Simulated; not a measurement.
**What a change does: single-point calculation on WTe$_{2}$**

System: WTe$_{2}$ (P-6m2, 3 atoms in the cell).
Method of run A: DFT PBE+D3(BJ), scalar-relativistic, plane waves, PAW, PAW set soft_1, no spin polarisation.

The structure derives from a Materials Project entry. Text and figures count atoms from 1; the logs count them from 0 in places.

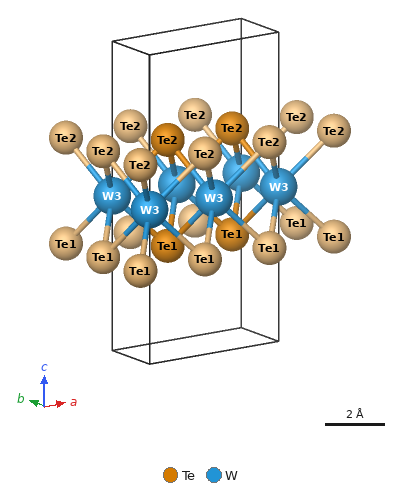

Fig. 1: The structure as given in the input (ball-and-stick view of the 2 × 1 repeat of the cell, with the vacuum cut short, seen slightly off an axis; neighbours outside the cell are drawn fainter; atoms are numbered from 1 in the order of the input).

### Input, run A
```yaml
crystal:
  lattice:
    - [-1.7547917814, -3.039388522, 0.0]
    - [1.7547917814, -3.039388522, 0.0]
    - [0.0, 0.0, 18.0507895582]
  atoms:
    - { symbol: Te, position: [0.6666666667, 0.6666666667, 0.3795412858] }
    - { symbol: Te, position: [0.6666666667, 0.6666666667, 0.5816792471] }
    - { symbol: W, position: [1.0, 0.0, 0.4806102664] }
basis:
  ecutwfc: 420
kpoints:
  mp_grid: { grid: [9, 9, 2] }
hamiltonian:
  xc: pbe
  pseudopotentials: { kind: paw, paw: { folder: soft_1 } }
  dispersion: d3bj
scf:
  occupations: { method: gaussian, width: 0.05 }
output:
  forces: true
  stress: true
  eigenvalues: true
```

Launched with:
```bash
dft run input.yaml --threads 2 --pin off --max-ram 4096MiB --backend cpu --events-out ev --progress --plain --runs-dir out
```

Hardware: 2 threads of Arm Neoverse N1, 98 GiB of memory available, shared host.

### Output, shortened to warnings, some set-up lines, iterations and results (run A)
```
Basis set: ecut = 420 eV, 3763 PW (Γ), exchange–correlation on 48×48×250 points (8 copies of the dense FFT grid, shifted against one another)
Symmetry: 12 space group operations
k-points: 24 of 162 (time reversal used)
Initial density: superposition of atomic densities (neutral atoms: chi_scale 0, normalization atom)
[...]
SCF iter   1: F=—  HF=-24347.792206 eV  |F-HF|=—  |Δ(HF+E_count)|=         —  Δρ=1.85e-2  dr2=2.46e0  ethr=3.10e-3  ⟨swp⟩=10.4  Hψ=3716  notcnv=0
SCF iter   2: F=—  HF=-24347.498527 eV  |F-HF|=—  |Δ(HF+E_count)|=   2.94e-1  Δρ=1.49e-2  dr2=7.53e-1  ethr=3.10e-3  ⟨swp⟩=3.0  Hψ=1119  notcnv=0  defer=24
SCF iter   3: F=—  HF=-24347.403036 eV  |F-HF|=—  |Δ(HF+E_count)|=   9.55e-2  Δρ=6.28e-3  dr2=1.80e-1  ethr=1.64e-3  ⟨swp⟩=2.8  Hψ=924  notcnv=0  defer=24
SCF iter   4: F=—  HF=-24347.381218 eV  |F-HF|=—  |Δ(HF+E_count)|=   2.18e-2  Δρ=2.85e-3  dr2=3.10e-2  ethr=3.91e-4  ⟨swp⟩=2.0  Hψ=975  notcnv=0
SCF iter   5: F=—  HF=-24347.376611 eV  |F-HF|=—  |Δ(HF+E_count)|=   4.61e-3  Δρ=6.91e-4  dr2=1.82e-3  ethr=6.75e-5  ⟨swp⟩=2.0  Hψ=936  notcnv=0
SCF iter   6: F=—  HF=-24347.376550 eV  |F-HF|=—  |Δ(HF+E_count)|=   6.15e-5  Δρ=1.12e-4  dr2=1.00e-4  ethr=3.95e-6  ⟨swp⟩=2.0  Hψ=825  notcnv=0
SCF iter   7: F=—  HF=-24347.376539 eV  |F-HF|=—  |Δ(HF+E_count)|=   1.06e-5  Δρ=2.34e-5  dr2=2.95e-6  ethr=2.18e-7  ⟨swp⟩=2.0  Hψ=850  notcnv=0
SCF iter   8: F=—  HF=-24347.376525 eV  |F-HF|=—  |Δ(HF+E_count)|=   1.47e-5  Δρ=5.34e-6  dr2=9.50e-8  ethr=2.17e-10  ⟨swp⟩=6.8  Hψ=3899  notcnv=0
SCF iter   9: F=-24347.376525 eV  HF=-24347.376525 eV  |F-HF|=1.11e-9  |Δ(HF+E_count)|=   1.01e-8  Δρ=1.68e-6  dr2=8.12e-9  ethr=2.07e-10  ⟨swp⟩=3.0  Hψ=2596  notcnv=0
SCF 1 converged in 9 iterations: F = -24347.376525 eV  dr2 = 8.12e-9
SCF converged after 9 iterations
Free energy (F): -24347.376525 eV
Harris-Foulkes:  -24347.376525 eV  (|F-HF|=1.11e-9)
Internal energy: -24347.376525 eV  (E = F + TS)
E sigma→0 (E₀):  -24347.376525 eV
Fermi energy:    2.751821 eV
--- Per-component energies (eV) ---
  E_band       = -1092.216587
  E_kinetic    = 767.832290
  E_local      = -29416.984603  (includes V_loc(G=0)·N_el)
  E_nonlocal   = 108.293117
  E_hartree    = 14420.489125
  E_xc         = -512.197193
  E_vxc        = -434.813844  (∫ρ·V_xc dr)
  E_paw        = -17922.305520  (= ΣΔE_a)
  E_vpaw       = -957.517841  (= ΣTr[D̂ρ^β])
  E_aug_tail   = 0.000321  (compensation charges beyond the density's cutoff)
  E_ewald      = 8208.665687
  E_disp       = -1.169748  (pairwise vdW)
  E_smearing   = -0.000000  (= −TS)
  E_closure    = -0.000000  (closes the sum)
  Σ components = -24347.376525   (vs F -24347.376525, Δ=0.00e0)
--- Forces (eV/Å), atoms counted from 1 ---
  atom   1  Te    -0.00000000     0.00000000     0.00352864
  atom   2  Te    -0.00000000     0.00000000    -0.00352864
  atom   3  W      0.00000000    -0.00000000     0.00000000
  max |Σ_I F_I| component: 9.25e-18 eV/Å
--- Stress (GPa, compression-positive) ---
       -0.003387       0.000000       0.000000
       -0.000000      -0.003387       0.000000
        0.000000       0.000000      -0.025639
  P = ⅓ Tr σ = -0.0108 GPa (-0.108 kbar)
```

The input of run B differs as follows (lines with − go, lines with + come):
```diff
+  n_extra_bands: 32
```

Predict how the results change.

Both reach the same energy, so the change doesn't alter the result. The SCF takes 8 iterations against 9. On the same kind of shared host run B took about 1.7 times as long.

### Output, shortened to warnings, some set-up lines, iterations and results (run B)
```
Basis set: ecut = 420 eV, 3763 PW (Γ), exchange–correlation on 48×48×250 points (8 copies of the dense FFT grid, shifted against one another)
Symmetry: 12 space group operations
k-points: 24 of 162 (time reversal used)
Initial density: superposition of atomic densities (neutral atoms: chi_scale 0, normalization atom)
[...]
SCF iter   1: F=—  HF=-24347.792410 eV  |F-HF|=—  |Δ(HF+E_count)|=         —  Δρ=1.84e-2  dr2=2.41e0  ethr=3.10e-3  ⟨swp⟩=7.9  Hψ=7369  notcnv=0  defer=364
SCF iter   2: F=—  HF=-24347.970986 eV  |F-HF|=—  |Δ(HF+E_count)|=   1.79e-1  Δρ=2.43e-2  dr2=4.65e0  ethr=3.10e-3  ⟨swp⟩=2.7  Hψ=1991  notcnv=0  defer=624
SCF iter   3: F=—  HF=-24347.392639 eV  |F-HF|=—  |Δ(HF+E_count)|=   5.78e-1  Δρ=8.22e-3  dr2=1.04e-1  ethr=3.10e-3  ⟨swp⟩=2.1  Hψ=1382  notcnv=0  defer=612
SCF iter   4: F=—  HF=-24347.376498 eV  |F-HF|=—  |Δ(HF+E_count)|=   1.61e-2  Δρ=1.76e-3  dr2=5.53e-3  ethr=2.26e-4  ⟨swp⟩=2.1  Hψ=1576  notcnv=0  defer=631
SCF iter   5: F=—  HF=-24347.376495 eV  |F-HF|=—  |Δ(HF+E_count)|=   3.74e-6  Δρ=5.06e-4  dr2=3.39e-4  ethr=1.20e-5  ⟨swp⟩=3.0  Hψ=1385  notcnv=0  defer=631
SCF iter   6: F=—  HF=-24347.376559 eV  |F-HF|=—  |Δ(HF+E_count)|=   6.46e-5  Δρ=1.28e-4  dr2=6.80e-5  ethr=7.36e-7  ⟨swp⟩=3.0  Hψ=1364  notcnv=0  defer=631
SCF iter   7: F=—  HF=-24347.376524 eV  |F-HF|=—  |Δ(HF+E_count)|=   3.50e-5  Δρ=2.18e-5  dr2=8.80e-7  ethr=1.48e-7  ⟨swp⟩=2.2  Hψ=1164  notcnv=0  defer=631
SCF iter   8: F=-24347.376525 eV  HF=-24347.376525 eV  |F-HF|=3.86e-9  |Δ(HF+E_count)|=   2.21e-7  Δρ=3.44e-6  dr2=2.18e-8  ethr=2.17e-10  ⟨swp⟩=21.8  Hψ=12903  notcnv=0
SCF 1 converged in 8 iterations: F = -24347.376525 eV  dr2 = 2.18e-8
SCF converged after 8 iterations
Free energy (F): -24347.376525 eV
Harris-Foulkes:  -24347.376525 eV  (|F-HF|=3.86e-9)
Internal energy: -24347.376525 eV  (E = F + TS)
E sigma→0 (E₀):  -24347.376525 eV
Fermi energy:    2.751937 eV
--- Per-component energies (eV) ---
  E_band       = -1092.208658
  E_kinetic    = 767.833595
  E_local      = -29416.981980  (includes V_loc(G=0)·N_el)
  E_nonlocal   = 108.292701
  E_hartree    = 14420.485832
  E_xc         = -512.197308
  E_vxc        = -434.813969  (∫ρ·V_xc dr)
  E_paw        = -17922.305624  (= ΣΔE_a)
  E_vpaw       = -957.517550  (= ΣTr[D̂ρ^β])
  E_aug_tail   = 0.000321  (compensation charges beyond the density's cutoff)
  E_ewald      = 8208.665687
  E_disp       = -1.169748  (pairwise vdW)
  E_smearing   = -0.000000  (= −TS)
  E_closure    = -0.000000  (closes the sum)
  Σ components = -24347.376525   (vs F -24347.376525, Δ=0.00e0)
--- Forces (eV/Å), atoms counted from 1 ---
  atom   1  Te     0.00000000     0.00000000     0.00358730
  atom   2  Te    -0.00000000     0.00000000    -0.00358730
  atom   3  W      0.00000000    -0.00000000     0.00000000
  max |Σ_I F_I| component: 5.55e-17 eV/Å
--- Stress (GPa, compression-positive) ---
       -0.003436       0.000000       0.000000
       -0.000000      -0.003436       0.000000
        0.000000       0.000000      -0.025667
  P = ⅓ Tr σ = -0.0108 GPa (-0.108 kbar)
```

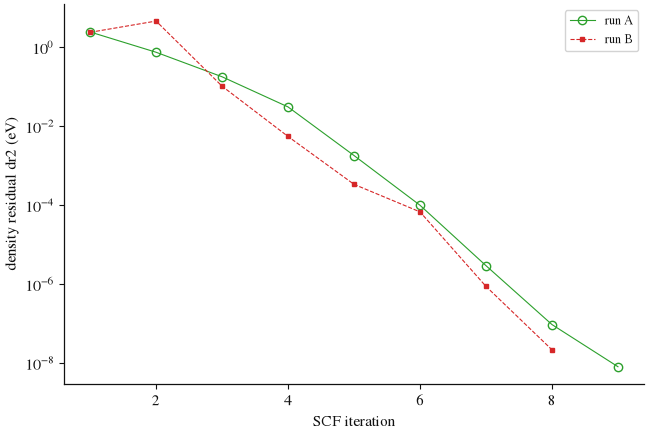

Fig. 2: Convergence of the two runs: density residual dr2 against the SCF iteration. Run A takes 9 iterations in all, and run B takes 8.

### The two runs side by side

```csv
quantity,run A,run B
outcome,converged,converged
free energy per atom (eV),−8115.7922,−8115.7922
gap on the mesh (eV),1.20,1.20
pressure (GPa),−0.01,−0.01
largest force (eV/Å),0.004,0.004
SCF iterations,9,8
irreducible k-points,24,24
plane waves at Γ,3763,3763
wall time (shared host),11 s,18 s
```

For both runs: Spin–orbit coupling is left out, which matters for W.
